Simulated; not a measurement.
# Se on the Br site in CsCaBr₃: how the atoms around it move

Se on the Br site in CsCaBr₃, a crystal with space group Pm3̄m: charge state −1, in a supercell of 40 atoms. The atoms were relaxed with PBEsol.

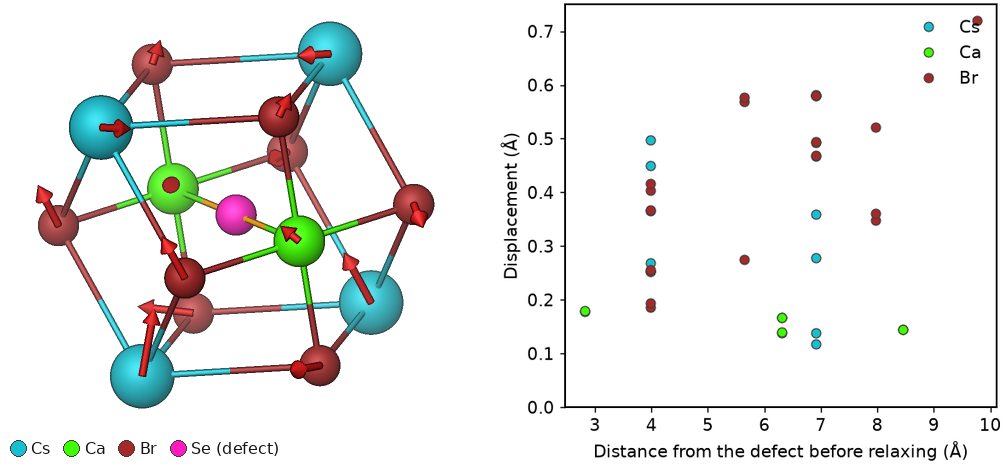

Left: the surroundings of the defect before relaxing, with arrows 3 times as long as the displacements. Right: how far each other atom moves.

The nearest neighbours of the Se atom are two Ca. Their distance from it shrinks from 2.82 to 2.71 Å on average. The largest displacement of another atom is 0.72 Å; beyond 5.6 Å, half the shortest distance between a defect and its periodic image, no atom moves by more than 0.72 Å.

The run (relaxation of atoms, PBEsol, Cs8Ca8SeBr23, 40 atoms, charge -1, k-mesh 1×1×1, cutoff 420 eV) took 1.8 min on 4 threads of Arm Neoverse V2, shared host.
